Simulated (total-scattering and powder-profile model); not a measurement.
# NaCrGe₂O₆: G(r) from the crystal structure

NaCrGe₂O₆, monoclinic, space group C2/c (No. 15); a = 9.915 Å, b = 8.844 Å, c = 5.460 Å and β = 107.5°. Total scattering of X-rays by this structure would give the G(r) below, computed and cut at Q = 27 Å⁻¹.

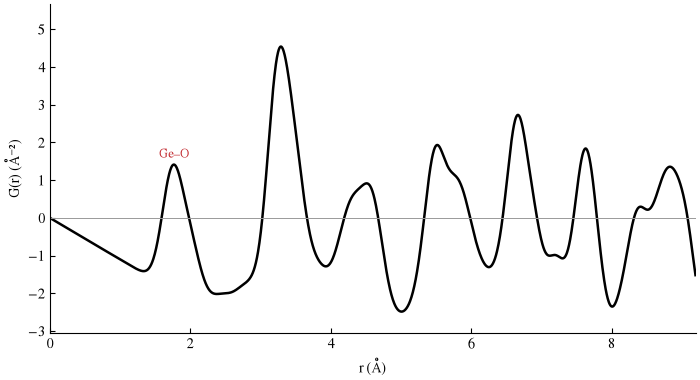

Ge–O pairs make the first peak, at 1.77 Å. In the structure Ge has four O neighbours at 1.72 to 1.76 Å. Cr–O pairs at 1.95 to 2.05 Å lie under the same peak or beside it. Next come Na–O pairs at 2.40 to 2.49 Å and O–O pairs at 2.58 Å. Below the first distance there are no pairs, so G(r) falls along −4πρ₀r, here with ρ₀ = 0.088 atoms/Å³. With X-rays a pair counts by the product of its electrons: Ge–Ge weighs 16 times as much as O–O.
